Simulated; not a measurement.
# AlPH (doublet): HSE06, B2PLYP, RPA-PBE over vertical spin and charge gaps and displaced geometries, cc-pVDZ

Aim: run AlPH (doublet) with these functionals over vertical spin and charge gaps and displaced geometries, and hold them against the top wave-function level at the same points.

The runs use an electronic-structure code, Gaussian basis; cc-pVDZ, all electrons in the functionals, frozen cores in the correlation of double hybrids and RPA.

Plan: HSE06, B2PLYP, RPA-PBE, at charge 0, doublet; charge 0, quartet; charge 1, singlet; charge 1, triplet; displaced geometry v1; displaced geometry v2 (not every functional at every point).

27 further runs of the same task are left out: 8 for a known fault of the program, 5 that didn't finish, 14 set aside as unsound or not needed.

## 1. The geometry

The geometry is a PBE0/def2-TZVP stationary point (not a proven minimum).

3 atoms, charge 0, spin multiplicity 2.

Atoms are counted from 1 here; the program's logs count them from 0.

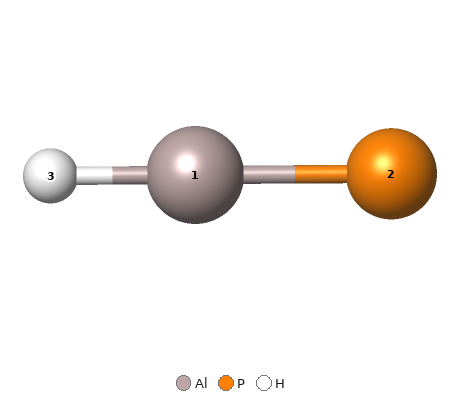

The structure; aluminium light grey, phosphorus orange, hydrogen white; atoms are numbered from 1 in the order of the file.

No dispersion term is added. HSE06 is the plane-wave form.

The geometry shown and the zero of energy belong to the point charge 0, doublet. The yardstick, UCCSDT(Q), and other wave-function levels (R restricted, U unrestricted, valence and pair active spaces) come from earlier runs.

## 2. HSE06, charge 0, doublet

in.yaml

```yaml
crystal:
  periodic: [false, false, false]
  atoms:
    - {symbol: Al, position_ang: [0.000000, 0.000000, 0.187600]}
    - {symbol: P, position_ang: [0.000000, 0.000000, -1.956600]}
    - {symbol: H, position_ang: [0.000000, 0.000000, 1.769000]}
basis:
  gaussian: {orbitals: cc-pVDZ}
magnetization: {spin_polarized: true, initial_magnetization: 1}
hamiltonian: {xc: {name: HSE06}}
```

Launch:

```sh
> dft run in.yaml --threads 1 --pin off --events-out ev --progress --plain --max-ram 2393MiB
```

The log of the run:

```text
Functional definition: HSE06
  name "HSE06"
  cite "Heyd, Scuseria & Ernzerhof, J. Chem. Phys. 118, 8207 (2003) doi:10.1063/1.1564060"
  cite "Krukau, Vydrov, Izmaylov & Scuseria, J. Chem. Phys. 125, 224106 (2006) doi:10.1063/1.2404663"
  cite "Heyd & Scuseria, J. Chem. Phys. 120, 7274 (2004) doi:10.1063/1.1668634"
  cite "Ernzerhof & Perdew, J. Chem. Phys. 109, 3313 (1998) doi:10.1063/1.476928"
  cite "Perdew, Burke & Ernzerhof, Phys. Rev. Lett. 77, 3865 (1996) doi:10.1103/PhysRevLett.77.3865"
  parent pbe
  parameter a = 0.25
  parameter omega = 0.11/bohr
  # The whole range is PBE's own exchange, as in plane waves. The composition of these papers is wPBEh.
  exchange = pbe_x - a*pbe_x_sr(omega) + a*exact_x_sr(omega)
  correlation = pbe_c
416 factors; integrals over basis functions are off by at most 1.0e-3 eV
45 factors; integrals over basis functions are off by at most 1.8e-6 eV
mean field evaluation 1: about -15891.5971 eV, gradient 1.2e1 eV
mean field evaluation 2: about -15885.9921 eV, gradient 2.6e1 eV
mean field evaluation 4: about -15892.8248 eV, gradient 8.0e-1 eV
mean field evaluation 8: about -15892.8757 eV, gradient 3.4e-2 eV
mean field evaluation 16: about -15892.8757 eV, gradient 3.8e-4 eV
mean field evaluation 32: about -15892.8330 eV, gradient 8.5e-1 eV
mean field -15892.87572832 eV, -584.0524104375 hartree, gradient 5.8e-5 eV, S^2 0.756159; 3 other end points of the search recorded, 0 dependent functions left out
reference -15892.87576062 eV, -584.0524116246 hartree; 15, 14 occupied and 26, 27 virtual orbitals, 416 factors
Total energy: -15892.87576062 eV, -584.0524116246 hartree
```

Wall time 4.5 s (1 thread of Intel Xeon at 2.50GHz, shared host).

From the report: ⟨S²⟩ of the determinant 0.756 (pure doublet: 0.75).

## 3. HSE06, displaced geometry v2

in.yaml

```yaml
crystal:
  periodic: [false, false, false]
  atoms:
    - {symbol: Al, position_ang: [0.084376, 0.005225, 0.182598]}
    - {symbol: P, position_ang: [-0.080498, 0.013599, -1.950009]}
    - {symbol: H, position_ang: [-0.003878, -0.018825, 1.767411]}
basis:
  gaussian: {orbitals: cc-pVDZ}
magnetization: {spin_polarized: true, initial_magnetization: 1}
hamiltonian: {xc: {name: HSE06}}
```

The command is unchanged.

The log of the run, shortened:

```text
Functional definition: HSE06
  name "HSE06"
  cite "Heyd, Scuseria & Ernzerhof, J. Chem. Phys. 118, 8207 (2003) doi:10.1063/1.1564060"
  cite "Krukau, Vydrov, Izmaylov & Scuseria, J. Chem. Phys. 125, 224106 (2006) doi:10.1063/1.2404663"
  cite "Heyd & Scuseria, J. Chem. Phys. 120, 7274 (2004) doi:10.1063/1.1668634"
  cite "Ernzerhof & Perdew, J. Chem. Phys. 109, 3313 (1998) doi:10.1063/1.476928"
  cite "Perdew, Burke & Ernzerhof, Phys. Rev. Lett. 77, 3865 (1996) doi:10.1103/PhysRevLett.77.3865"
  parent pbe
[...]
  # The whole range is PBE's own exchange, as in plane waves. The composition of these papers is wPBEh.
[...]
416 factors; integrals over basis functions are off by at most 1.0e-3 eV
45 factors; integrals over basis functions are off by at most 1.8e-6 eV
[...]
mean field -15892.86394991 eV, -584.0519775890 hartree, gradient 7.4e-6 eV, S^2 0.756081; 4 other end points of the search recorded, 0 dependent functions left out
reference -15892.86398253 eV, -584.0519787878 hartree; 15, 14 occupied and 26, 27 virtual orbitals, 416 factors
Total energy: -15892.86398253 eV, -584.0519787878 hartree
```

Run time: 31 s. Hardware: 1 thread of Intel Xeon at 2.50GHz, shared host.

From the report: ⟨S²⟩ of the determinant 0.756 (pure doublet: 0.75).

From charge 0, doublet: +0.012 eV.

## 4. B2PLYP, charge 0, doublet

in.yaml

```yaml
crystal:
  periodic: [false, false, false]
  atoms:
    - {symbol: Al, position_ang: [0.000000, 0.000000, 0.187600]}
    - {symbol: P, position_ang: [0.000000, 0.000000, -1.956600]}
    - {symbol: H, position_ang: [0.000000, 0.000000, 1.769000]}
basis:
  gaussian: {orbitals: cc-pVDZ}
magnetization: {spin_polarized: true, initial_magnetization: 1}
hamiltonian: {xc: {name: B2PLYP}}
correlation: {electrons: outside_noble_gas}
```

Launched as before.

The log of the run, shortened:

```text
Functional definition: B2PLYP
  name "B2PLYP"
  cite "Grimme, J. Chem. Phys. 124, 034108 (2006) doi:10.1063/1.2148954"
  cite "Becke, Phys. Rev. A 38, 3098 (1988) doi:10.1103/PhysRevA.38.3098"
  cite "Lee, Yang & Parr, Phys. Rev. B 37, 785 (1988) doi:10.1103/PhysRevB.37.785"
[...]
416 factors; integrals over basis functions are off by at most 1.0e-3 eV
[...]
mean field -15891.54790997 eV, -584.0036140132 hartree, gradient 4.2e-6 eV, S^2 0.759367; 2 other end points of the search recorded, 0 dependent functions left out
10 core orbitals not correlated: weight in the atoms' cores, before any rotation towards them, 1.000 or more for the frozen orbitals, at most 0.000 for the correlated occupied ones
reference -15891.54803860 eV, -584.0036187403 hartree; 5, 4 occupied and 26, 27 virtual orbitals, 416 factors
second order -5.36616027 eV of doubles, -0.00000000 eV of singles
Total energy: -15892.99690187 eV, -584.0568634835 hartree
```

Run time: 2.9 s. Hardware: 1 thread of Intel Xeon at 2.50GHz, shared host.

From the report: ⟨S²⟩ of the determinant 0.759 (pure doublet: 0.75).

## 5. B2PLYP, charge 0, quartet

in.yaml, as its differences from that of step 4:

```diff
@@ -8,3 +8,3 @@
   gaussian: {orbitals: cc-pVDZ}
-magnetization: {spin_polarized: true, initial_magnetization: 1}
+magnetization: {spin_polarized: true, initial_magnetization: 3}
 hamiltonian: {xc: {name: B2PLYP}}
```

The command is unchanged.

The log of the run, shortened:

```text
Functional definition: B2PLYP
  name "B2PLYP"
  cite "Grimme, J. Chem. Phys. 124, 034108 (2006) doi:10.1063/1.2148954"
  cite "Becke, Phys. Rev. A 38, 3098 (1988) doi:10.1103/PhysRevA.38.3098"
  cite "Lee, Yang & Parr, Phys. Rev. B 37, 785 (1988) doi:10.1103/PhysRevB.37.785"
[...]
416 factors; integrals over basis functions are off by at most 1.0e-3 eV
[...]
mean field -15889.26921929 eV, -583.9198736756 hartree, gradient 2.8e-6 eV, S^2 3.767792; 5 other end points of the search recorded, 0 dependent functions left out
10 core orbitals not correlated: weight in the atoms' cores, before any rotation towards them, 1.000 or more for the frozen orbitals, at most 0.000 for the correlated occupied ones
reference -15889.26935061 eV, -583.9198785014 hartree; 6, 3 occupied and 25, 28 virtual orbitals, 416 factors
second order -4.26140887 eV of doubles, -0.00000000 eV of singles
Total energy: -15890.41993101 eV, -583.9621615510 hartree
```

Run time: 6.5 s. Hardware: 1 thread of Intel Xeon at 2.50GHz, shared host.

From the report: ⟨S²⟩ of the determinant 3.768 (pure quartet: 3.75).

From charge 0, doublet: +2.577 eV.

## 6. B2PLYP, charge 1, singlet

in.yaml, as its differences from that of step 5:

```diff
@@ -8,3 +8,4 @@
   gaussian: {orbitals: cc-pVDZ}
-magnetization: {spin_polarized: true, initial_magnetization: 3}
+total_charge: 1
+magnetization: {spin_polarized: true, initial_magnetization: 0}
 hamiltonian: {xc: {name: B2PLYP}}
```

Same command.

The log of the run, shortened:

```text
Functional definition: B2PLYP
  name "B2PLYP"
  cite "Grimme, J. Chem. Phys. 124, 034108 (2006) doi:10.1063/1.2148954"
  cite "Becke, Phys. Rev. A 38, 3098 (1988) doi:10.1103/PhysRevA.38.3098"
  cite "Lee, Yang & Parr, Phys. Rev. B 37, 785 (1988) doi:10.1103/PhysRevB.37.785"
[...]
416 factors; integrals over basis functions are off by at most 1.0e-3 eV
[...]
mean field -15883.86977568 eV, -583.7214477828 hartree, gradient 1.8e-6 eV, S^2 1.010338; 5 other end points of the search recorded, 0 dependent functions left out
10 core orbitals not correlated: weight in the atoms' cores, before any rotation towards them, 1.000 or more for the frozen orbitals, at most 0.000 for the correlated occupied ones
reference -15883.86990977 eV, -583.7214527102 hartree; 4, 4 occupied and 27, 27 virtual orbitals, 416 factors
second order -3.96848675 eV of doubles, -0.00000000 eV of singles
Total energy: -15884.94140119 eV, -583.7608292937 hartree
```

Run time: 7.5 s. Hardware: 1 thread of Intel Xeon at 2.50GHz, shared host.

From the report: ⟨S²⟩ of the determinant 1.010 (pure singlet: 0.00). The determinant is far from a pure spin state, so its energy mixes those of several spin states (harmless only where they are near-degenerate, as at dissociation).

From charge 0, doublet: +8.056 eV.

## 7. B2PLYP, charge 1, triplet

in.yaml, as its differences from that of step 6:

```diff
@@ -9,3 +9,3 @@
 total_charge: 1
-magnetization: {spin_polarized: true, initial_magnetization: 0}
+magnetization: {spin_polarized: true, initial_magnetization: 2}
 hamiltonian: {xc: {name: B2PLYP}}
```

Launched as before.

The log of the run, shortened:

```text
Functional definition: B2PLYP
  name "B2PLYP"
  cite "Grimme, J. Chem. Phys. 124, 034108 (2006) doi:10.1063/1.2148954"
  cite "Becke, Phys. Rev. A 38, 3098 (1988) doi:10.1103/PhysRevA.38.3098"
  cite "Lee, Yang & Parr, Phys. Rev. B 37, 785 (1988) doi:10.1103/PhysRevB.37.785"
[...]
416 factors; integrals over basis functions are off by at most 1.0e-3 eV
[...]
mean field -15884.18660632 eV, -583.7330910938 hartree, gradient 8.1e-6 eV, S^2 2.006542; 0 other end points of the search recorded, 0 dependent functions left out
10 core orbitals not correlated: weight in the atoms' cores, before any rotation towards them, 1.000 or more for the frozen orbitals, at most 0.000 for the correlated occupied ones
reference -15884.18674123 eV, -583.7330960517 hartree; 5, 3 occupied and 26, 28 virtual orbitals, 416 factors
second order -4.01386354 eV of doubles, -0.00000000 eV of singles
Total energy: -15885.27048439 eV, -583.7729228782 hartree
```

It took 2.7 s on 1 thread of Intel Xeon at 2.50GHz, shared host.

From the report: ⟨S²⟩ of the determinant 2.007 (pure triplet: 2.00).

From charge 0, doublet: +7.726 eV.

## 8. B2PLYP, displaced geometry v1

in.yaml

```yaml
crystal:
  periodic: [false, false, false]
  atoms:
    - {symbol: Al, position_ang: [-0.015433, -0.009008, 0.209240]}
    - {symbol: P, position_ang: [-0.016266, -0.025151, -1.946113]}
    - {symbol: H, position_ang: [0.031698, 0.034159, 1.736873]}
basis:
  gaussian: {orbitals: cc-pVDZ}
magnetization: {spin_polarized: true, initial_magnetization: 1}
hamiltonian: {xc: {name: B2PLYP}}
correlation: {electrons: outside_noble_gas}
```

Same command.

The log of the run, shortened:

```text
Functional definition: B2PLYP
  name "B2PLYP"
  cite "Grimme, J. Chem. Phys. 124, 034108 (2006) doi:10.1063/1.2148954"
  cite "Becke, Phys. Rev. A 38, 3098 (1988) doi:10.1103/PhysRevA.38.3098"
  cite "Lee, Yang & Parr, Phys. Rev. B 37, 785 (1988) doi:10.1103/PhysRevB.37.785"
[...]
416 factors; integrals over basis functions are off by at most 1.1e-3 eV
[...]
mean field -15891.53098353 eV, -584.0029919780 hartree, gradient 1.8e-11 eV, S^2 0.759992; 5 other end points of the search recorded, 0 dependent functions left out
10 core orbitals not correlated: weight in the atoms' cores, before any rotation towards them, 1.000 or more for the frozen orbitals, at most 0.000 for the correlated occupied ones
reference -15891.53111189 eV, -584.0029966954 hartree; 5, 4 occupied and 26, 27 virtual orbitals, 416 factors
second order -5.36614742 eV of doubles, -0.00000000 eV of singles
Total energy: -15892.97997169 eV, -584.0562413110 hartree
```

Wall time 49 s (1 thread of Intel Xeon at 2.50GHz, shared host).

From the report: ⟨S²⟩ of the determinant 0.760 (pure doublet: 0.75).

From charge 0, doublet: +0.017 eV.

(Part 1 of 2 ends here.)
